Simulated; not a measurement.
**YbCu4Au: geometry relaxation (part 1 of 2)**

The run: geometry relaxation of YbCu4Au (F-43m, 6 atoms in the cell). Method and program: DFT PBE+U, scalar-relativistic, plane waves, PAW, Ueff = 6 eV on Yb f, spin-polarised.

The structure derives from a Materials Project entry. Figures and captions count atoms from 1; the log counts them from 0 in places.

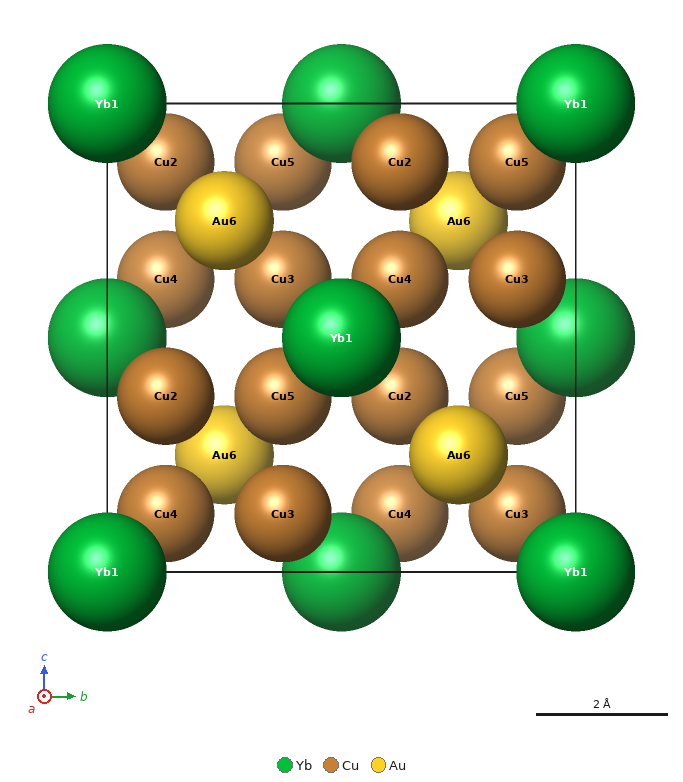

The structure as given in the input (spheres-only view of the cell 4 times as large as that of the calculation, set on its symmetry axes, along the a axis; atoms are numbered from 1 in the order of the input).

**Results in brief**

```csv
quantity,value
outcome,converged
space group (tolerance 0.01 Å),F-43m (216)
electrons treated,119
free energy,−53446.1040 eV
Fermi energy,16.543 eV
gap on the k-point mesh,none (metallic)
net moment of the cell,0.00 μB
integrated absolute moment,0.00 μB
pressure,0.00 GPa
final volume,92.44 Å³
largest force (length of the vector) at the end,under 0.001 eV/Å
final cell,"a = 5.075 Å, b = 5.075 Å, c = 5.075 Å, α = 60.00°, β = 60.00°, γ = 60.00°"
hardware,"4 threads of Intel Xeon (Granite Rapids), 96 GiB of memory available, shared host"
wall time,14 s (CPU time 51 s)
peak memory,0.69 GiB
```

The program warns: some starting moments were not kept; the SCF threshold is looser than advised for the printed stress. DFT+U on an f shell has many self-consistent states, and spin–orbit coupling is left out here.

**Input**
```yaml
crystal:
  lattice:
    - [0.0, 3.5887137158, 3.5887137158]
    - [3.5887137158, 0.0, 3.5887137158]
    - [3.5887137158, 3.5887137158, 0.0]
  atoms:
    - { symbol: Yb, position: [0.0, 0.0, 0.0], spin: 0.05 }
    - { symbol: Cu, position: [0.3752420451, 0.3752420451, 0.3752420451], spin: 0.05 }
    - { symbol: Cu, position: [0.8742738647, 0.3752420451, 0.3752420451], spin: 0.05 }
    - { symbol: Cu, position: [0.3752420451, 0.3752420451, 0.8742738647], spin: 0.05 }
    - { symbol: Cu, position: [0.3752420451, 0.8742738647, 0.3752420451], spin: 0.05 }
    - { symbol: Au, position: [0.75, 0.75, 0.75] }
basis:
  ecutwfc: 420
  ecutrho_ratio: 4
kpoints:
  mp_grid: { grid: [6, 6, 6] }
hamiltonian:
  xc: pbe
  hubbard:
    sites:
      - { species: Yb, l: f, u_eff: 6.0, starting_ns: start.occupation_matrices }
    ns_hold: { iters: 6 }
scf:
  occupations: { method: gaussian, width: 0.05 }
  lower_state_search: "off"
output:
  forces: true
  stress: true
  eigenvalues: true
  populations: true
magnetization:
  spin_polarized: true
relax:
  f_tol: 0.01
  max_steps: 40
```

Launch command:
```bash
dft run input.yaml --threads 4 --pin off --max-ram 10240MiB --backend cpu --events-out ev --progress --plain --runs-dir out
```

**Log**
```
Warning: output.stress: scf.convergence.dr2_threshold = 1e-7 eV (the SCF's general default) is looser than the 6e-10 eV advised for a printed stress (1e-10 eV for each atom of the cell: 6). What an SCF threshold leaves in a stress goes as its square root, and in the free energy as the threshold itself, and one threshold admits the most on a small cell: of the crystals measured, under no hybrid functional and no lock of the moments, on runs that ended without the residual-converged pass, on stresses that held no estimate of that error, the worst erred by over 100 MPa in a component at 1e-7 eV an atom and by under 5 at 1e-10. Every solve of this run answers to scf.convergence.dr2_threshold, and the tensor of one is reported: a single SCF on the reported geometry and on this run's grids (its basis.xc_grid and basis.ecutrho_ratio typed), with scf.convergence.dr2_threshold at 6e-10 eV or tighter, prints it and tightens no other solve. Else set scf.convergence.dr2_threshold to 6e-10 eV or tighter. The threshold is an SCF's pass mark: one that does not reach it within its budget of iterations ends unconverged, or closes short of it on a stop that the run arms, and scf.convergence.dr2_threshold's page says what that costs each kind of run
Yb: projections on atomic orbitals take those of the free atom [Kr 4d10] 4f14 5s2 5p6 5d0 6s2, of charge +0.00 (hamiltonian.pseudopotentials.projection_atoms); the dataset's partial waves leave at most 1.5e-4 of an orbital's norm unspanned inside its sphere
Cu: projections on atomic orbitals take those of the free atom [Ne] 3s2 3p6 3d10 4s1, of charge +0.00 (hamiltonian.pseudopotentials.projection_atoms); the dataset's partial waves leave at most 2.0e-6 of an orbital's norm unspanned inside its sphere
Au: projections on atomic orbitals take those of the free atom [Kr 4d10 4f14] 5s2 5p6 5d10 6s1, of charge +0.00 (hamiltonian.pseudopotentials.projection_atoms); the dataset's partial waves leave at most 9.9e-5 of an orbital's norm unspanned inside its sphere
hamiltonian.hubbard.sites[].starting_ns: atoms 0 take their starting occupation matrices from start.occupation_matrices, whose run converged (SHA-256 )
Engine: dft, x86_64-unknown-linux-gnu
Pseudopotentials: kind: paw
Pseudopotential: Yb, paw, valence charge 24, recommended cutoff 420 eV (normal), Yb.paw
Pseudopotential: Cu, paw, valence charge 19, recommended cutoff 420 eV (normal), Cu.paw
Pseudopotential: Au, paw, valence charge 19, recommended cutoff 420 eV (normal), Au.paw
Functional definition: PBE
  parameter kappa = 0.804
  parameter beta = 0.06672455060314922
  exchange = pbe_x(kappa = kappa, mu = beta*pi^2/3)
  correlation = pbe_c(beta = beta)
Crystal: 6 atoms, lattice volume = 92.437 Å³
Basis set: ecut = 420 eV, 1807 PW (Γ), exchange–correlation on 72×72×72 points (8 copies of the dense FFT grid, shifted against one another)
Bands: 72, of which v1, the nominal top of the filled ones, is band 60 counted from 1 (59 counted from 0)
Symmetry: 24 space group operations
Space group: F-43m (ITA 216), of the structure as read, at distance tolerance 4.5e-5 Å
Magnetic group: BNS 216.74 (UNI 1576), of the structure as read, at distance tolerance 4.5e-5 Å
k-points: 16 of 216 (time reversal used)
Non-local potential: Yb, projectors of the file, l = 0: 3, l = 1: 2, l = 2: 2, l = 3: 3
Non-local potential: Cu, projectors of the file, l = 0: 3, l = 1: 2, l = 2: 3, l = 3: 1
Non-local potential: Au, projectors of the file, l = 0: 3, l = 1: 2, l = 2: 2, l = 3: 1
PAW form: soft (Blöchl's): semilocal exchange-correlation on the pseudo side does not see the compensation charge
PAW one-centre angular grid: Yb, 590 points (default); XC on 64 Gauss nodes
PAW one-centre angular grid: Cu, 590 points (default); XC on 64 Gauss nodes
PAW one-centre angular grid: Au, 590 points (default); XC on 64 Gauss nodes
Initial density: superposition of atomic densities (chi_scale 0.1, normalization cell, long waves kept (reshape's long-wave potential 0.00 eV rms))
Starting moments: Σ|m| = 0.25 μB on 5 of 6 sites
Initial wavefunctions: pseudopotential atomic-orbital guess
Functional: x = pbe(κ = 0.804, μ = 0.2195149727645171), c = pbe(β = 0.06672455060314922)
SCF iter   1: F=—  HF=-53455.491692 eV  |F-HF|=—  |Δ(HF+E_count)|=         —  Δρ=1.10e-1 (↑1.10e-1 ↓1.08e-1)  dr2=7.79e1  dr2_m=1.45e-2  M=0.068 μB ∫|m|=0.071 μB  β_m=0.30  ethr=3.10e-3  ⟨swp⟩=4.6  Hψ=9234  notcnv=0  defer=30
preconditioner: auto → Kerker (q_TF=auto, 2.846 Å⁻¹)  [metal: Δε(μ)=0.034 eV  Ē_g=9.972 eV  σ=0.050 eV  W_gap=0.34  n_scr=26 (ndim 8)  ℏωp=33.9 eV  f_vac=0.000  D(μ)=6.50/eV (n_scr^D=64)]
spin=Collinear: Kerker preconditioning applied to the charge; magnetization (m = ρ↑ − ρ↓) channel mixes plain (no charge-response kernel on spin).
SCF iter   2: F=—  HF=-53447.487530 eV  |F-HF|=—  |Δ(HF+E_count)|=    8.00e0  Δρ=3.37e-2 (↑3.37e-2 ↓3.13e-2)  dr2=6.41e0  dr2_m=7.70e-3  M=0.070 μB ∫|m|=0.071 μB  β_m=0.30  ethr=3.10e-3  ⟨swp⟩=3.6  Hψ=4916  notcnv=0  defer=176
SCF iter   3: F=—  HF=-53446.555133 eV  |F-HF|=—  |Δ(HF+E_count)|=   9.32e-1  Δρ=1.76e-2 (↑1.76e-2 ↓1.65e-2)  dr2=1.79e0  dr2_m=5.16e-3  M=0.048 μB ∫|m|=0.050 μB  β_m=0.30  ethr=3.10e-3  ⟨swp⟩=2.3  Hψ=3365  notcnv=0  defer=167
SCF iter   4: F=—  HF=-53446.149349 eV  |F-HF|=—  |Δ(HF+E_count)|=   4.06e-1  Δρ=1.04e-2 (↑1.04e-2 ↓9.30e-3)  dr2=2.79e-1  dr2_m=2.99e-3  M=0.042 μB ∫|m|=0.043 μB  β_m=0.30  ethr=1.51e-3  ⟨swp⟩=3.1  Hψ=4305  notcnv=0  defer=167
SCF iter   5: F=—  HF=-53446.105309 eV  |F-HF|=—  |Δ(HF+E_count)|=   4.40e-2  Δρ=9.72e-3 (↑8.78e-3 ↓9.72e-3)  dr2=2.81e-1  dr2_m=1.83e-3  M=0.035 μB ∫|m|=0.036 μB  β_m=0.30  ethr=2.35e-4  ⟨swp⟩=3.3  Hψ=5984  notcnv=0  defer=162
SCF iter   6: F=—  HF=-53446.120984 eV  |F-HF|=—  |Δ(HF+E_count)|=   1.57e-2  Δρ=5.16e-3 (↑4.20e-3 ↓5.16e-3)  dr2=9.39e-2  dr2_m=1.15e-3  M=0.028 μB ∫|m|=0.029 μB  β_m=0.30  ethr=2.35e-4  ⟨swp⟩=2.9  Hψ=4180  notcnv=0  defer=162
Mixer restart at iter 6: flushing history
spin-set hold released at iteration 6 (site moments contracting): the magnetisation degrees of freedom join the quasi-Newton model from the next iteration; the mixer history was flushed
SCF iter   7: F=—  HF=-53446.112583 eV  |F-HF|=—  |Δ(HF+E_count)|=   8.40e-3  Δρ=2.23e-3 (↑1.83e-3 ↓2.23e-3)  dr2=3.02e-2  dr2_m=6.73e-4  M=0.024 μB ∫|m|=0.025 μB  β_m=0.30  ethr=7.89e-5  ⟨swp⟩=2.0  Hψ=3704  notcnv=0  defer=168
Mixer restart at iter 7: flushing history
SCF iter   8: F=—  HF=-53446.108278 eV  |F-HF|=—  |Δ(HF+E_count)|=         —  Δρ=2.32e-3 (↑1.96e-3 ↓2.32e-3)  dr2=2.04e-2  dr2_m=3.09e-4  M=0.019 μB ∫|m|=0.019 μB  β_m=0.30  ethr=2.54e-5  ⟨swp⟩=2.0  Hψ=3421  notcnv=0  defer=168
SCF iter   9: F=—  HF=-53446.106277 eV  |F-HF|=—  |Δ(HF+E_count)|=   2.00e-3  Δρ=1.03e-3 (↑8.97e-4 ↓1.03e-3)  dr2=7.90e-3  dr2_m=1.89e-4  M=0.016 μB ∫|m|=0.016 μB  β_m=0.33  ethr=1.71e-5  ⟨swp⟩=2.0  Hψ=3048  notcnv=0  defer=168
SCF iter  10: F=—  HF=-53446.105187 eV  |F-HF|=—  |Δ(HF+E_count)|=   1.09e-3  Δρ=1.11e-3 (↑1.00e-3 ↓1.11e-3)  dr2=6.31e-3  dr2_m=1.09e-4  M=0.013 μB ∫|m|=0.014 μB  β_m=0.25  ethr=6.64e-6  ⟨swp⟩=2.0  Hψ=3548  notcnv=0  defer=168
SCF iter  11: F=—  HF=-53446.103988 eV  |F-HF|=—  |Δ(HF+E_count)|=   1.20e-3  Δρ=5.01e-4 (↑4.90e-4 ↓5.01e-4)  dr2=2.01e-3  dr2_m=2.74e-5  M=0.009 μB ∫|m|=0.009 μB  β_m=0.49  ethr=5.31e-6  ⟨swp⟩=2.0  Hψ=2531  notcnv=0  defer=168
SCF iter  12: F=—  HF=-53446.103601 eV  |F-HF|=—  |Δ(HF+E_count)|=   3.87e-4  Δρ=5.75e-4 (↑5.66e-4 ↓5.75e-4)  dr2=7.62e-4  dr2_m=1.91e-7  M=0.002 μB ∫|m|=0.003 μB  β_m=0.46  ethr=1.69e-6  ⟨swp⟩=2.0  Hψ=3648  notcnv=0  defer=168
SCF iter  13: F=—  HF=-53446.103485 eV  |F-HF|=—  |Δ(HF+E_count)|=   1.15e-4  Δρ=1.47e-4 (↑1.45e-4 ↓1.47e-4)  dr2=9.58e-5  dr2_m=5.63e-8  M=0.001 μB ∫|m|=0.001 μB  β_m=0.54  ethr=6.41e-7  ⟨swp⟩=2.0  Hψ=3239  notcnv=0  defer=168
SCF iter  14: F=—  HF=-53446.103462 eV  |F-HF|=—  |Δ(HF+E_count)|=   2.37e-5  Δρ=5.27e-5 (↑4.80e-5 ↓5.27e-5)  dr2=1.06e-5  dr2_m=2.29e-8  M=0.001 μB ∫|m|=0.001 μB  β_m=0.72  ethr=8.05e-8  ⟨swp⟩=2.0  Hψ=3776  notcnv=0  defer=168
iter 15 did not close the SCF: its close was put off for a magnetic moment that had not settled (scf_convergence_deferred on its scf_iter line)
SCF iter  15: F=-53446.103468 eV  HF=-53446.103468 eV  |F-HF|=3.29e-7  |Δ(HF+E_count)|=   6.37e-6  Δρ=3.00e-5 (↑3.00e-5 ↓2.22e-5)  dr2=1.49e-6  dr2_m=2.01e-8  M=0.000 μB ∫|m|=0.000 μB  β_m=0.86  ethr=2.10e-9  ⟨swp⟩=12.1  Hψ=15305  notcnv=0
SCF iter  16: F=-53446.103469 eV  HF=-53446.103469 eV  |F-HF|=1.77e-7  |Δ(HF+E_count)|=   8.46e-7  Δρ=1.15e-5 (↑9.28e-6 ↓1.15e-5)  dr2=2.45e-7  dr2_m=2.42e-9  M=0.000 μB ∫|m|=0.000 μB  ethr=1.25e-9  ⟨swp⟩=3.9  Hψ=10268  notcnv=0
WARN: the starting moments were not kept: the SCF closed with an absolute magnetisation of 2.3e-4 μB, where they sum to 0.25 μB in size (5 sites). That is at most 0.1 of that sum. Measured as dr2_m measures the in/out step, that magnetisation stands 1.7e-9 eV from none, at or under the dr2_threshold of 2.5e-6 eV: it is no larger than a step whose dr2_m would equal this threshold. The system may hold no moment; this SCF shows only that its start led to no more than that. To try another start: raise the starting moments (crystal.atoms[].spin, magnetization.per_species, magnetization.initial_magnetization, or on a non-collinear deck that types none of these the spinor_matrix: blocks that start its atoms; where the total moment is fixed, keep their sum and leave initial_magnetization as it is; typed ones take the place of any that the run laid by itself, positive ones on a crystal's lanthanoids without a Hubbard term where scf.initial_density.shell_occupations: [] is typed) or, if the notice of its spin-set hold's release reads "site moments contracting" or "site moments show no strong build", lengthen the hold (scf.mixing.spin_hold: { on: { confirm: 4 } }). Each may lead to a state that holds a moment. A second SCF, from the converged charge density, with the starting moments and any scf.initial_density.shell_occupations laid on it anew, would have followed, and was not run: the deck does not ask for one (magnetization.retry_lost_moments is false, the default). To let it run, set magnetization.retry_lost_moments: true and run the deck again, where that key's refused combinations let it; where memory then withholds it, that run's warning says so.
SCF 1 converged in 16 iterations: F = -53446.103469 eV  dr2 = 2.45e-7
  greatest PAW one-centre occupation: 1.000 electrons in one spin orbital (limit 2), on the Au atom at site 5 (counted from 0), in its partial waves of l = 0
relax step   1: F+E_penalty+E_count = -53446.10346873 eV  Δ(F+E_penalty+E_count) = +0.000e0 eV  max|allowed force component| = 3.631e-2 eV/Å  Δτ_max = 0.0000 Å  (16 SCF iters, dr2 threshold 2.50e-6 eV, accepted)
Initial density: handed on by an earlier stage of this run
Starting moments: Σ|m| = 0.25 μB on 5 of 6 sites; this step starts from the density that it was given
Initial wavefunctions: those handed on with the density
iter 1 solved again at ethr=1.57e-8 eV; its pass at ethr=3.10e-3 eV (dr2=1.87e-5 eV) is discarded
```
